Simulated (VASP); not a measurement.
Optical-spectrum calculation of Ni (part 1 of 2)

The run: optical-spectrum calculation of Ni (Fm-3m, 1 atom in the cell). Method and program: Kohn-Sham DFT of a periodic cell, PBE with D3, DFT+U, VASP PAW PBE potentials, recommended, spin-polarised (VASP 6.6.1).

The structure derives from a Materials Project entry.

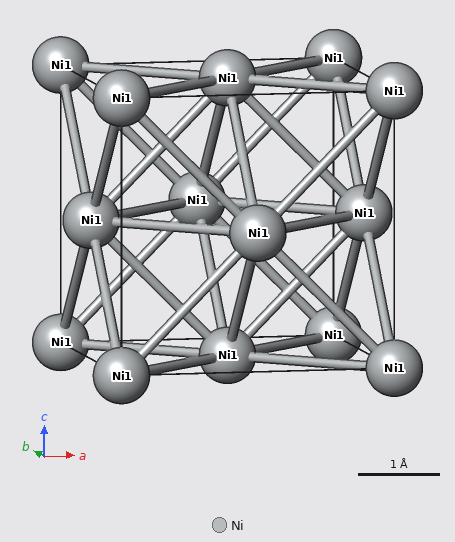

The input geometry (ball-and-stick view of the cell 4 times as large as that of the calculation, set on its symmetry axes, seen slightly off an axis; atoms are numbered from 1 in the order of the input).

**INCAR**
```
  PREC = Accurate
  ENCUT = 520
  EDIFF = 1E-6
  ISMEAR = -5
  SIGMA = 0.05
  LREAL = F
  LASPH = T
  NELM = 120
  ALGO = Fast
  ISIF = 2
  LWAVE = F
  LCHARG = F
  ISPIN = 2
  MAGMOM = 1
  LORBIT = 11
  LMAXMIX = 4
  LDAU = T
  LDAUTYPE = 1
  LDAUL = 2
  LDAUU = 8
  LDAUJ = 0.9
  LDAUPRINT = 1
  GGA = PE
  IVDW = 11
  LOPTICS = T
  NBANDS = 9
  NEDOS = 1000
  CSHIFT = 0.1
```

**KPOINTS**
```
Automatic mesh
0
Gamma
  13 13 13
```

**POSCAR**
```
Ni
2.4573
    0.000000000000      0.707106553127      0.707106553127
    0.707106553127      0.000000000000      0.707106553127
    0.707106553127      0.707106553127      0.000000000000
Ni
1
Direct
    0.0000000000      0.0000000000      0.0000000000
```

Run as:
```bash
cat potpaw_PBE.64/Ni/POTCAR > POTCAR
mpirun -np 1 vasp_std > vasp.out
```

**OSZICAR**
```
N       E                     dE             d eps       ncg     rms          rms(c)
DAV:   1     0.281199986513E+02    0.28120E+02   -0.49836E+03  3056   0.147E+03
DAV:   2    -0.100915550230E+01   -0.29129E+02   -0.28136E+02  3063   0.168E+02
DAV:   3    -0.162986351036E+01   -0.62071E+00   -0.62016E+00  3400   0.350E+01
DAV:   4    -0.163500267448E+01   -0.51392E-02   -0.51392E-02  3437   0.274E+00
DAV:   5    -0.163510323130E+01   -0.10056E-03   -0.10058E-03  3466   0.350E-01    0.920E+00
RMM:   6    -0.139636864770E+01    0.23873E+00   -0.24469E+00  3526   0.265E+01    0.444E+00
RMM:   7    -0.129641565430E+01    0.99953E-01   -0.44007E-01  3529   0.117E+01    0.226E+00
RMM:   8    -0.134618292103E+01   -0.49767E-01   -0.34764E-02  3606   0.298E+00    0.129E+00
RMM:   9    -0.135907870090E+01   -0.12896E-01   -0.62462E-03  3690   0.121E+00    0.427E-01
RMM:  10    -0.136740178854E+01   -0.83231E-02   -0.46099E-03  3713   0.119E+00    0.175E-01
RMM:  11    -0.136804585583E+01   -0.64407E-03   -0.62296E-04  3784   0.372E-01    0.840E-02
RMM:  12    -0.136851350944E+01   -0.46765E-03   -0.24352E-04  3814   0.261E-01    0.789E-02
RMM:  13    -0.136865282626E+01   -0.13932E-03   -0.10068E-04  3912   0.139E-01    0.564E-02
RMM:  14    -0.136875806635E+01   -0.10524E-03   -0.70731E-05  3784   0.134E-01    0.229E-02
RMM:  15    -0.136879163726E+01   -0.33571E-04   -0.25049E-05  3922   0.744E-02    0.139E-02
RMM:  16    -0.136880218922E+01   -0.10552E-04   -0.96733E-06  3587   0.414E-02    0.631E-03
RMM:  17    -0.136880504204E+01   -0.28528E-05   -0.21298E-06  2260   0.169E-02    0.215E-03
RMM:  18    -0.136880656783E+01   -0.15258E-05   -0.45481E-07  1845   0.737E-03    0.859E-04
RMM:  19    -0.136880646575E+01    0.10209E-06   -0.17096E-07  1592   0.427E-03
   1 F= -.17799993E+01 E0= -.17799993E+01  d E =0.000000E+00  mag=     0.7838
```

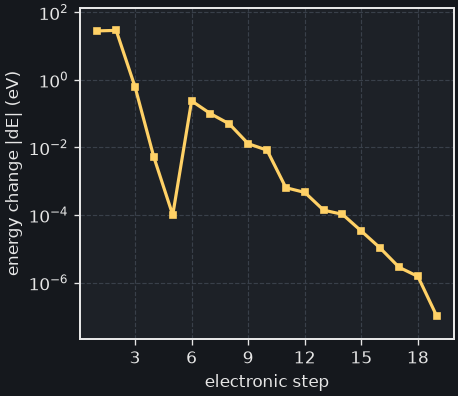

Convergence of the self-consistent field: energy change |dE| against the electronic step. It takes 19 electronic steps. The density is held fixed in the first few steps, and dE rises again when its update begins.

**Parts of OUTCAR**
```
PREC = Accurate
   ENCUT = 520
   EDIFF = 1E-6
   ISMEAR = -5
   LREAL = F
   LASPH = T
   NELM = 120
   ISIF = 2
   ISPIN = 2
   LORBIT = 11
   GGA = PE
   IVDW = 11
 IVDW          = 11
 VDW_S6        =  1.00000000  s6, scaling of the dipole-dipole dispersion
 VDW_S8        =  0.72200000  s8, scaling of the dipole-quadrupole dispersion
 VDW_RADIUS    = 50.20216178  two-body interaction cutoff (in Angstroms)
 VDW_CNRADIUS  = 21.16708996  CN, coordination number cutoff (in Angstroms)

 ion  position               nearest neighbor table
   1  0.000  0.000  0.000-

  LATTYP: Found a face centered cubic cell.
 ALAT       =     3.4751458660

  Lattice vectors:

 A1 = (   0.0000000000,   1.7375729330,   1.7375729330)
 A2 = (   1.7375729330,   0.0000000000,   1.7375729330)
 A3 = (   1.7375729330,   1.7375729330,   0.0000000000)

Analysis of symmetry for initial positions (statically):
=====================================================================
 Subroutine PRICEL returns:
 Original cell was already a primitive cell.

 Routine SETGRP: Setting up the symmetry group for a
 face centered cubic supercell.

 Subroutine GETGRP returns: Found 48 space group operations
 (whereof 48 operations were pure point group operations)
 out of a pool of 48 trial point group operations.

The static configuration has the point symmetry O_h .

Analysis of symmetry for dynamics (positions and initial velocities):
=====================================================================
 Subroutine PRICEL returns:
 Original cell was already a primitive cell.

 Routine SETGRP: Setting up the symmetry group for a
 face centered cubic supercell.

 Subroutine GETGRP returns: Found 48 space group operations
 (whereof 48 operations were pure point group operations)
 out of a pool of 48 trial point group operations.

The dynamic configuration has the point symmetry O_h .

Analysis of structural, dynamic, and magnetic symmetry:
=====================================================================
 Subroutine PRICEL returns:
 Original cell was already a primitive cell.

 Routine SETGRP: Setting up the symmetry group for a
 face centered cubic supercell.

 Subroutine GETGRP returns: Found 48 space group operations
 (whereof 48 operations were pure point group operations)
 out of a pool of 48 trial point group operations.

The overall configuration has the point symmetry O_h .

 Subroutine INISYM returns: Found 48 space group operations
 (whereof 48 operations are pure point group operations),
 and found     1 'primitive' translations

----------------------------------------------------------------------------------------

                                     Primitive cell

  volume of cell :      10.4920

  direct lattice vectors                    reciprocal lattice vectors
     0.000000000  1.737572933  1.737572933    -0.287757705  0.287757705  0.287757705
     1.737572933  0.000000000  1.737572933     0.287757705 -0.287757705  0.287757705
     1.737572933  1.737572933  0.000000000     0.287757705  0.287757705 -0.287757705

  length of vectors
     2.457299207  2.457299207  2.457299207     0.498410966  0.498410966  0.498410966

  position of ions in fractional coordinates (direct lattice)
     0.000000000  0.000000000  0.000000000

  ion indices of the primitive-cell ions
   primitive index   ion index
                 1           1

----------------------------------------------------------------------------------------

 KPOINTS: Automatic mesh

Automatic generation of k-mesh.
 Grid dimensions read from file:
 generate k-points for:   13   13   13

 Generating k-lattice:

  Cartesian coordinates                     Fractional coordinates (reciprocal lattice)
    -0.022135208  0.022135208  0.022135208     0.076923077  0.000000000  0.000000000
     0.022135208 -0.022135208  0.022135208     0.000000000  0.076923077  0.000000000
     0.022135208  0.022135208 -0.022135208     0.000000000  0.000000000  0.076923077

  Length of vectors
     0.038339305  0.038339305  0.038339305

  Shift w.r.t. Gamma in fractional coordinates (k-lattice)
     0.000000000  0.000000000  0.000000000

 TETIRR: Found    322 inequivalent tetrahedra from    13182

 Subroutine IBZKPT returns following result:
 ===========================================

 Found     84 irreducible k-points:

 Following reciprocal coordinates:
            Coordinates               Weight
  0.000000  0.000000  0.000000      1.000000
  0.076923  0.000000  0.000000      8.000000
  0.153846  0.000000  0.000000      8.000000
  0.230769  0.000000  0.000000      8.000000
  0.307692  0.000000  0.000000      8.000000
  0.384615  0.000000  0.000000      8.000000
  0.461538  0.000000  0.000000      8.000000
  0.076923  0.076923  0.000000      6.000000
  0.153846  0.076923  0.000000     24.000000
  0.230769  0.076923  0.000000     24.000000
  0.307692  0.076923  0.000000     24.000000
  0.384615  0.076923  0.000000     24.000000
  0.461538  0.076923  0.000000     24.000000
 -0.461538  0.076923  0.000000     24.000000
 -0.384615  0.076923  0.000000     24.000000
 -0.307692  0.076923  0.000000     24.000000
 -0.230769  0.076923  0.000000     24.000000
 -0.153846  0.076923  0.000000     24.000000
 -0.076923  0.076923  0.000000     12.000000
  0.153846  0.153846  0.000000      6.000000
  0.230769  0.153846  0.000000     24.000000
  0.307692  0.153846  0.000000     24.000000
  0.384615  0.153846  0.000000     24.000000
  0.461538  0.153846  0.000000     24.000000
 -0.461538  0.153846  0.000000     24.000000
 -0.384615  0.153846  0.000000     24.000000
 -0.307692  0.153846  0.000000     24.000000
 -0.230769  0.153846  0.000000     24.000000
 -0.153846  0.153846  0.000000     12.000000
  0.230769  0.230769  0.000000      6.000000
  0.307692  0.230769  0.000000     24.000000
  0.384615  0.230769  0.000000     24.000000
  0.461538  0.230769  0.000000     24.000000
 -0.461538  0.230769  0.000000     24.000000
 -0.384615  0.230769  0.000000     24.000000
 -0.307692  0.230769  0.000000     24.000000
 -0.230769  0.230769  0.000000     12.000000
  0.307692  0.307692  0.000000      6.000000
  0.384615  0.307692  0.000000     24.000000
  0.461538  0.307692  0.000000     24.000000
 -0.461538  0.307692  0.000000     24.000000
 -0.384615  0.307692  0.000000     24.000000
 -0.307692  0.307692  0.000000     12.000000
  0.384615  0.384615  0.000000      6.000000
  0.461538  0.384615  0.000000     24.000000
 -0.461538  0.384615  0.000000     24.000000
 -0.384615  0.384615  0.000000     12.000000
  0.461538  0.461538  0.000000      6.000000
 -0.461538  0.461538  0.000000     12.000000
  0.230769  0.153846  0.076923     24.000000
 [... further k-points ...]
   k-points           NKPTS =     84   k-points in BZ     NKDIM =     84   number of bands    NBANDS=      9
   number of dos      NEDOS =   1000   number of ions     NIONS =      1
   total plane-waves  NPLWV =   5832
   dimension x,y,z NGX =    18 NGY =   18 NGZ =   18
   dimension x,y,z NGXF=    36 NGYF=   36 NGZF=   36
   ions per type =               1
   NGX,Y,Z   is equivalent  to a cutoff of  12.18, 12.18, 12.18 a.u.
   NGXF,Y,Z  is equivalent  to a cutoff of  24.36, 24.36, 24.36 a.u.
 SYSTEM =  unknown system
   PREC   = accura    normal or accurate (medium, high low for compatibility)
   ISTART =      0    job   : 0-new  1-cont  2-samecut
   ICHARG =      2    charge: 1-file 2-atom 10-const
   ISPIN  =      2    spin polarized calculation?
   LNONCOLLINEAR =      F non collinear calculations
   LSORBIT =      F    spin-orbit coupling
   LASPH  =      T    aspherical Exc in radial PAW
   ENCUT  =  520.0 eV  38.22 Ry    6.18 a.u.   4.57  4.57  4.57*2*pi/ulx,y,z
   NELM   =    120;   NELMIN=  2; NELMDL= -5     # of ELM steps
   EDIFF  = 0.1E-05   stopping-criterion for ELM
   LREAL  =      F    real-space projection
   EDIFFG = 0.1E-04   stopping-criterion for IOM
   NSW    =      0    number of steps for IOM
   IBRION =     -1    ionic relax: 0-MD 1-quasi-New 2-CG
   NFREE  =      0    steps in history (QN), initial steepest desc. (CG)
   ISIF   =      2    stress and relaxation
   ISYM   =      2    0-nonsym 1-usesym 2-fastsym
   POTIM  = 0.5000    time-step for ionic-motion
   TEBEG  =    0.0;   TEEND  =   0.0 temperature during run
   PSTRESS=    0.0 pullay stress
   NELECT =      10.0000    total number of electrons
   NUPDOWN=      -1.0000    fix difference up-down
   EMIN   =  10.00;   EMAX   =-10.00  energy-range for DOS
   EFERMI =   0.00;   METHOD = LEGACY
   ISMEAR =    -5;   SIGMA  =   0.05  broadening in eV -4-tet -1-fermi 0-gaus
   EFERMI_NEDOS =   21; number of points for ismear=-14 and -15
   IALGO  =     68    algorithm
   IMIX   =      4    mixing-type and parameters
     AMIX     =   0.40;   BMIX     =  1.00
     AMIX_MAG =   1.60;   BMIX_MAG =  1.00
  volume/ion in A,a.u.               =      10.49        70.80
  Fermi-wavevector in a.u.,A,eV,Ry     =   1.611097  3.044533 35.315755  2.595635
  Thomas-Fermi vector in A             =   2.706542
   LORBIT       =     11    0 simple, 1 ext, 2 COOP (PROOUT), +10 PAW based schemes
 LDA+U is selected, type is set to LDAUTYPE =  1
   angular momentum for each species LDAUL =     2
   U (eV)           for each species LDAUU =   8.0
   J (eV)           for each species LDAUJ =   0.9
   GGA     = PE    functional components
   LHFCALC =     F    Hartree Fock is set to
   AEXX    =    0.0000 exact exchange contribution
   IVDW    =    11    specifies the selected vdW correction
   LEPSILON=     F    determine dielectric tensor
   LRPA    =     F    only Hartree local field effects (RPA)
 spin polarized calculation
 RMM-DIIS sequential band-by-band and
 Fermi weights with tetrahedron method with Bloechl corrections
  energy-cutoff  :      520.00
  volume of cell :       10.49
 maximum number of plane-waves:       296
   NGX =  9   NGY =  9   NGZ =  9

 number of electron      10.0000000 magnetization       1.0000000

atom =   1  type =  1  l = 2

 onsite density matrix

spin component  1

  0.9525  0.0000 -0.0000  0.0000 -0.0000
  0.0000  0.9525  0.0000 -0.0000 -0.0000
 -0.0000  0.0000  0.9536  0.0000  0.0000
  0.0000 -0.0000  0.0000  0.9525  0.0000
 -0.0000 -0.0000  0.0000  0.0000  0.9536

spin component  2

  0.6616 -0.0000 -0.0000 -0.0000  0.0000
 -0.0000  0.6616 -0.0000  0.0000  0.0000
 -0.0000 -0.0000  0.9392 -0.0000 -0.0000
 -0.0000  0.0000 -0.0000  0.6616 -0.0000
  0.0000  0.0000 -0.0000 -0.0000  0.9392

 occupancies and eigenvectors
```
